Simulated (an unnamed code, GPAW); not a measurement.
# Ca3P2O8: muon and muonium states

Aim: the sites at which an implanted muon comes to rest in Ca3P2O8, and what a muon-spin experiment would see there. The muon is a hydrogen atom in the runs.

Calculated with the unnamed code; DFT, PBE, plane-wave PAW, PAW set soft_1, spin-polarised where the cell is neutral, scalar-relativistic.

## Step 1: Starting point

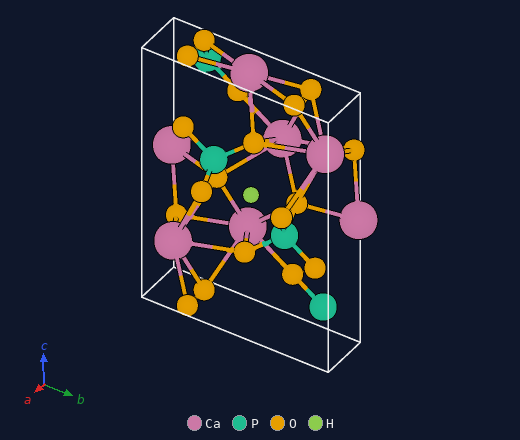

The cell as given, slightly off an axis (calcium pink, phosphorus teal, oxygen orange, hydrogen green). Some periodic images of atoms are drawn too.

The cell holds 27 atoms: 6 Ca, 4 P, 16 O and 1 H. Its edges and angles: a = 5.249 Å, b = 6.923 Å, c = 8.688 Å, α = 109.8°, β = 90.0°, γ = 90.0°. It derives from Ca3P2O8 (Tuite). Nearest the centre at fractional (0.467, 0.504, 0.007): H27 at 0.00 Å, P10 at 1.76 Å, O16 at 1.80 Å, P8 at 1.80 Å, O20 at 1.82 Å, O18 at 1.87 Å, O14 at 1.98 Å, O12 at 2.03 Å. The cell carries charge +1.

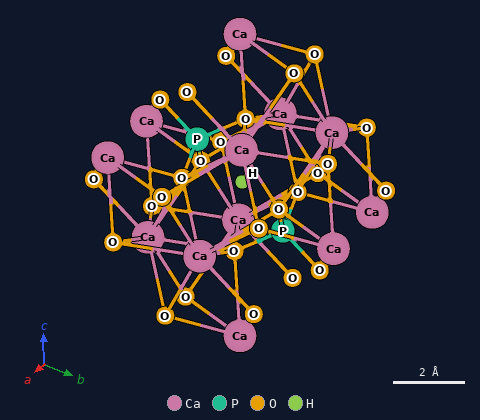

The atoms within 5 Å of the centre.

## Step 2: Start at (0.467, 0.504, 0.007), cell charge +1

The muon is put into a void, 1.76 Å from the nearest atom. The cell has one electron fewer, as for a bare positive muon.

Input file input.yaml:

```yaml
crystal:
  lattice:
    - [-2.62435, 4.54550754, 0.0]
    - [2.62435, 1.51516918, 6.2245]
    - [5.2487, 3.03033836, -6.2245]
  atoms:
    - { symbol: Ca, position: [0.0, 0.5928, 0.2036] }
    - { symbol: Ca, position: [0.5, 0.0928, 0.7036] }
    - { symbol: Ca, position: [0.0, 0.4072, 0.7964] }
    - { symbol: Ca, position: [0.5, 0.9072, 0.2964] }
    - { symbol: Ca, position: [0.0, 0.0, 0.0] }
    - { symbol: Ca, position: [0.5, 0.5, 0.5] }
    - { symbol: P, position: [0.0, 0.1896, 0.4052] }
    - { symbol: P, position: [0.5, 0.6896, 0.9052] }
    - { symbol: P, position: [0.0, 0.8104, 0.5948] }
    - { symbol: P, position: [0.5, 0.3104, 0.0948] }
    - { symbol: O, position: [0.23865, 0.21415, 0.51225] }
    - { symbol: O, position: [0.73865, 0.71415, 0.01225] }
    - { symbol: O, position: [0.0, 0.9755, 0.2736] }
    - { symbol: O, position: [0.5, 0.4755, 0.7736] }
    - { symbol: O, position: [0.76135, 0.21415, 0.51225] }
    - { symbol: O, position: [0.26135, 0.71415, 0.01225] }
    - { symbol: O, position: [0.0, 0.0245, 0.7264] }
    - { symbol: O, position: [0.5, 0.5245, 0.2264] }
    - { symbol: O, position: [0.76135, 0.78585, 0.48775] }
    - { symbol: O, position: [0.26135, 0.28585, 0.98775] }
    - { symbol: O, position: [0.23865, 0.78585, 0.48775] }
    - { symbol: O, position: [0.73865, 0.28585, 0.98775] }
    - { symbol: O, position: [0.0, 0.353, 0.3235] }
    - { symbol: O, position: [0.5, 0.853, 0.8235] }
    - { symbol: O, position: [0.0, 0.647, 0.6765] }
    - { symbol: O, position: [0.5, 0.147, 0.1765] }
    - { symbol: H, position: [0.46686, 0.50427, 0.00748] }
total_charge: 1
kpoints:
  mp_grid: { grid: [2, 2, 2] }
scf:
  lower_state_search: "off"
  occupations: { method: fermi_dirac, width: 0.02 }
hamiltonian:
  xc: pbe
  pseudopotentials: { kind: paw, paw: { folder: soft_1 } }
output:
  forces: true
# [... lines on directions and stored grids left out ...]
relax:
  f_tol: 0.03
  max_steps: 35
```

Started as:

```sh
$ dft run input.yaml --threads 4 --pin off --max-ram 8192MiB --backend cpu --events-out ev --progress --plain --runs-dir out
```

Numbers of over 12 decimals in the logs are rounded to 6 here.

Log:

```text
Engine: dft, aarch64-unknown-linux-gnu
Pseudopotentials: kind: paw
Pseudopotential: Ca, paw, valence charge 10, recommended cutoff 420 eV (normal), soft_1/Ca.paw
Pseudopotential: P, paw, valence charge 5, recommended cutoff 420 eV (normal), soft_1/P.paw
Pseudopotential: O, paw, valence charge 6, recommended cutoff 420 eV (normal), soft_1/O.paw
Pseudopotential: H, paw, valence charge 1, recommended cutoff 420 eV (normal), soft_1/H.paw
Functional definition: PBE
  parameter kappa = 0.804
  parameter beta = 0.066725
  exchange = pbe_x(kappa = kappa, mu = beta*pi^2/3)
  correlation = pbe_c(beta = beta)
Crystal: 27 atoms, lattice volume = 297.008 Å³
Basis set: ecut = 420 eV, 5819 PW (Γ), exchange–correlation on 72×96×120 points (8 copies of the dense FFT grid, shifted against one another)
Bands: 115, of which v1, the nominal top of the filled ones, is band 88 counted from 1 (87 counted from 0)
Symmetry: 1 space group operations
Space group: P1 (ITA 1), of the structure as read, at distance tolerance 6.7e-5 Å
k-points: 8
Non-local potential: Ca, projectors of the file, l = 0: 3, l = 1: 2, l = 2: 2
Non-local potential: P, projectors of the file, l = 0: 2, l = 1: 2, l = 2: 1
Non-local potential: O, projectors of the file, l = 0: 2, l = 1: 2, l = 2: 1
Non-local potential: H, projectors of the file, l = 0: 2, l = 1: 1
PAW form: soft (Blöchl's): semilocal exchange-correlation on the pseudo side does not see the compensation charge
PAW one-centre angular grid: Ca, 110 points (default); XC on 64 Gauss nodes
PAW one-centre angular grid: P, 110 points (default); XC on 64 Gauss nodes
PAW one-centre angular grid: O, 110 points (default); XC on 64 Gauss nodes
PAW one-centre angular grid: H, 110 points (default); XC on 64 Gauss nodes
Initial density: superposition of atomic densities (chi_scale 0.1, normalization cell, long waves kept (reshape's long-wave potential 0.10 eV rms))
Initial wavefunctions: pseudopotential atomic-orbital guess
Functional: x = pbe(κ = 0.804, μ = 0.219515), c = pbe(β = 0.066725)
SCF iter   1: F=—  HF=-23072.058694 eV  |F-HF|=—  |Δ(HF+E_count)|=         —  Δρ=9.27e-2  dr2=4.06e1  ethr=3.10e-3  ⟨swp⟩=9.9  Hψ=5162  notcnv=0  defer=27
preconditioner: auto → Resta (q_TF=auto, 2.500 Å⁻¹)  ε∞=4.3  [insulator: Δε(μ)=3.057 eV  Ē_g=15.097 eV  σ=0.020 eV  W_gap=1.00  n_scr=76 (ndim 8)  ℏωp=27.6 eV  f_vac=0.000  D(μ)=0.00/eV (n_scr^D=0)  ε∞_Penn≈4.3]
SCF iter   2: F=—  HF=-23060.692528 eV  |F-HF|=—  |Δ(HF+E_count)|=    1.14e1  Δρ=4.25e-2  dr2=7.81e0  ethr=3.10e-3  ⟨swp⟩=4.6  Hψ=1908  notcnv=0  defer=169
SCF iter   3: F=—  HF=-23058.486558 eV  |F-HF|=—  |Δ(HF+E_count)|=    2.21e0  Δρ=1.25e-2  dr2=4.45e-1  ethr=3.10e-3  ⟨swp⟩=5.0  Hψ=1881  notcnv=0  defer=170
[...]
NSCF: frozen V_eff on 8 k-points
[...]
SCF converged after 3 iterations
Free energy (F): -23061.813662 eV
Harris-Foulkes:  -23061.813662 eV  (|F-HF|=1.07e-8)
Internal energy: -23061.813662 eV  (E = F + TS)
E sigma→0 (E₀):  -23061.813662 eV
Fermi energy:    10.084500 eV
[...]
--- Forces (eV/Å), atoms counted from 1 ---
  atom   1  Ca    -0.00296123     0.00039263    -0.00200826
  atom   2  Ca    -0.00291059    -0.00120911     0.00107612
  atom   3  Ca    -0.00047786    -0.00041705     0.00078358
  atom   4  Ca     0.00337631     0.00308526     0.00108706
  atom   5  Ca     0.00472374     0.00121084    -0.00212335
  atom   6  Ca     0.00090840     0.00160064     0.00367315
  atom   7  P     -0.00700175     0.00202783     0.00094780
  atom   8  P     -0.00144690     0.00254759    -0.00473046
[...]
atom  24  O     -0.00004668    -0.00081012    -0.00065634
  atom  25  O      0.00226659     0.00117967    -0.00168157
  atom  26  O     -0.00113650    -0.00168879     0.00197378
  atom  27  H      0.00065489    -0.00181981    -0.00372043
  max |Σ_I F_I| component: 9.46e-5 eV/Å
--- Band table (eV; the first three rows and the last of 8) ---
  k-point 0: bands = [... 84 lower, 6.8613, 6.9996, 7.0422, 7.1001, 12.9080, 13.2907, 13.3015, 13.7461, ... 23 higher]
  k-point 1: bands = [... 84 lower, 6.8741, 6.9458, 7.0267, 7.0710, 13.2786, 13.4774, 13.5312, 13.6415, ... 23 higher]
  k-point 2: bands = [... 84 lower, 6.9302, 6.9570, 7.0562, 7.2441, 13.0768, 13.3342, 13.4075, 13.5327, ... 23 higher]
  k-point 7: bands = [... 84 lower, 6.8487, 6.9180, 7.0149, 7.1105, 13.3475, 13.5671, 13.6577, 13.9383, ... 23 higher]
--- Relaxed structure (15 steps of the walk, 14 accepted, 0 SCFs on fresh bases) ---
  F+E_penalty+E_count = -23061.81366223 eV   max|allowed force component| = 9.288e-3 eV/Å
  atoms:
    - { symbol: Ca, position: [-0.028915, 0.601511, 0.223884] }
    - { symbol: Ca, position: [0.503242, 0.088463, 0.701285] }
    - { symbol: Ca, position: [-0.014072, 0.388143, 0.778302] }
    - { symbol: Ca, position: [0.495094, 0.919988, 0.310935] }
    - { symbol: Ca, position: [0.036299, 0.014458, 0.00886873] }
    - { symbol: Ca, position: [0.470004, 0.499073, 0.500094] }
    - { symbol: P, position: [-0.00525814, 0.182075, 0.400826] }
    - { symbol: P, position: [0.546702, 0.688847, 0.895860] }
    - { symbol: P, position: [0.00740864, 0.807471, 0.597762] }
    - { symbol: P, position: [0.506770, 0.310149, 0.096521] }
    - { symbol: O, position: [0.237228, 0.202770, 0.509163] }
    - { symbol: O, position: [0.798439, 0.703924, -0.010457] }
    - { symbol: O, position: [-0.018095, 0.964037, 0.268580] }
    - { symbol: O, position: [0.518834, 0.473027, 0.766707] }
    - { symbol: O, position: [0.753467, 0.213302, 0.510696] }
    - { symbol: O, position: [0.318115, 0.705039, 0.026945] }
    - { symbol: O, position: [0.028351, 0.022910, 0.732935] }
    - { symbol: O, position: [0.539018, 0.521432, 0.234363] }
[...]
- { symbol: O, position: [0.00680094, 0.341465, 0.314710] }
    - { symbol: O, position: [0.497902, 0.861542, 0.830716] }
    - { symbol: O, position: [0.032743, 0.636139, 0.671203] }
    - { symbol: O, position: [0.462527, 0.135399, 0.164016] }
    - { symbol: H, position: [0.297892, 0.551949, 0.017811] }
```

Wall time 54 s (4 threads of Arm Neoverse V2, shared host); peak memory 1 GiB.

Relaxation path:

```csv
step,energy less that of the first step (eV),largest force component (eV/Å)
1,0.0000,4.0184
2,-0.5448,2.0913
3,-1.2154,1.8120
4,-2.0326,1.9710
5,-2.7889,1.6915
6,-2.9125,5.0074
7,-3.2253,0.5252
8,-3.1866,1.0741
9,-3.3147,0.1379
10,-3.3298,0.1213
11,-3.3338,0.1470
12,-3.3362,0.0937
13,-3.3368,0.1035
14,-3.3384,0.0093
15,-3.3384,0.0093
```

Relaxation step 8 was tried and not accepted.

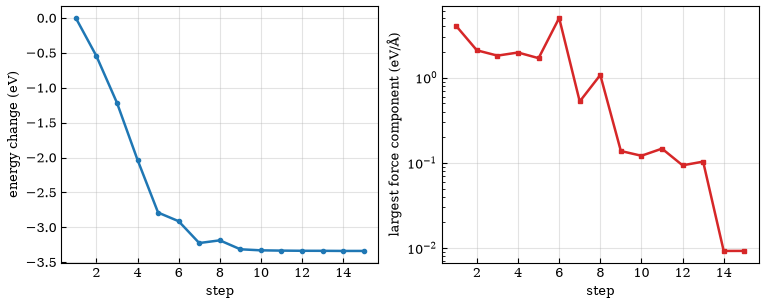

Energy and largest force along the relaxation.

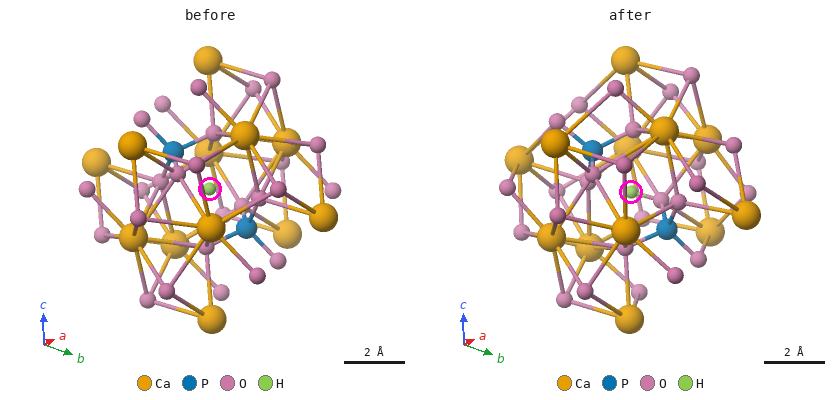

Before and after: the atoms that start within 5 Å of the centre. H27, which moves most, is ringed if it is among them.

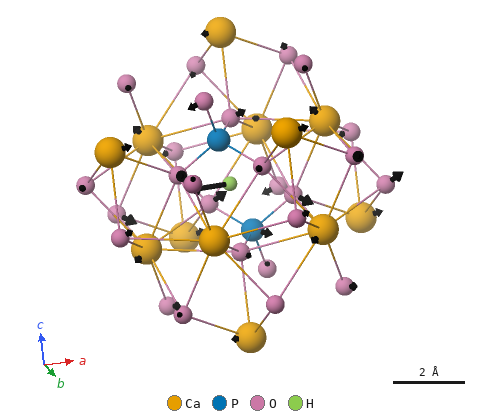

Displacements in the relaxation near the centre, exaggerated; the longest in the cell stands for 0.94 Å.

The atoms that moved most (Å):

| atom | dx | dy | dz | length |
| --- | --- | --- | --- | --- |
| H27 | 0.623 | -0.664 | 0.232 | 0.940 |
| O12 | -0.303 | 0.187 | 0.078 | 0.365 |
| O16 | -0.096 | 0.289 | -0.148 | 0.338 |
| O20 | 0.184 | 0.095 | 0.223 | 0.305 |
| P8 | -0.174 | 0.183 | 0.053 | 0.258 |
| O26 | 0.002 | -0.226 | 0.005 | 0.226 |
| Ca1 | 0.205 | -0.057 | -0.072 | 0.225 |
| O18 | -0.069 | 0.197 | -0.069 | 0.219 |

The relaxed structure:

```
Ca P O H
1.0
    -2.62435    4.54551    0.00000
     2.62435    1.51517    6.22450
     5.24870    3.03034   -6.22450
Ca P O H
6 4 16 1
Direct
  0.97108 0.60151 0.22388
  0.50324 0.08846 0.70128
  0.98593 0.38814 0.77830
  0.49509 0.91999 0.31093
  0.03630 0.01446 0.00887
  0.47000 0.49907 0.50009
  0.99474 0.18207 0.40083
  0.54670 0.68885 0.89586
  0.00741 0.80747 0.59776
  0.50677 0.31015 0.09652
  0.23723 0.20277 0.50916
  0.79844 0.70392 0.98954
  0.98191 0.96404 0.26858
  0.51883 0.47303 0.76671
  0.75347 0.21330 0.51070
  0.31812 0.70504 0.02694
  0.02835 0.02291 0.73294
  0.53902 0.52143 0.23436
  0.74942 0.79138 0.50550
  0.25940 0.33253 0.99859
  0.23040 0.77982 0.47282
  0.73714 0.26744 0.97885
  0.00680 0.34146 0.31471
  0.49790 0.86154 0.83072
  0.03274 0.63614 0.67120
  0.46253 0.13540 0.16402
  0.29789 0.55195 0.01781
```

Nearest to the muon at the end: O 1.04 Å, O 1.48 Å, P 2.10 Å, P 2.29 Å, O 2.34 Å, O 2.37 Å. The second moment of the nuclear dipoles gives a zero-field width Δ of 0.097 μs⁻¹.

With ³¹P at 2.10 Å and ³¹P at 2.29 Å as the nearest spin-1/2 nuclei, the zero-field signal is simulated from their dipoles alone.

Zero field, powder, muon with the nuclei of the cluster table alone, static positions. Muon polarisation, P(t) against time:

| time (μs) | muon polarisation, P(t) |
| --- | --- |
| 0 | 1 |
| 1 | 0.991 |
| 2 | 0.965 |
| 3 | 0.923 |
| 4 | 0.866 |
| 5 | 0.796 |
| 6 | 0.716 |
| 7 | 0.629 |
| 8 | 0.538 |
| 9 | 0.446 |
| 10 | 0.356 |
| 11 | 0.271 |
| 12 | 0.195 |
| 13 | 0.130 |
| 14 | 0.0767 |
| 15 | 0.0378 |

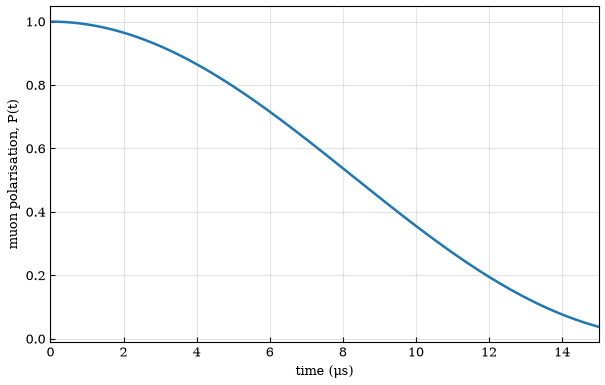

Muon polarisation, P(t) against time.

The relaxation ends 124 meV an atom lower, with a largest force component of 0.0093 eV/Å.

[end of part 1 of 3]

[Logs are printed without paths, hosts, clocks, repeated set-up lines and the standing remarks that a program may print on its own settings, such as how far it seeks lower states.]

[Hosts, paths, dates, database ids (printed as entryN), source tags and the programs' standing remarks are cut or masked in the printed files.]
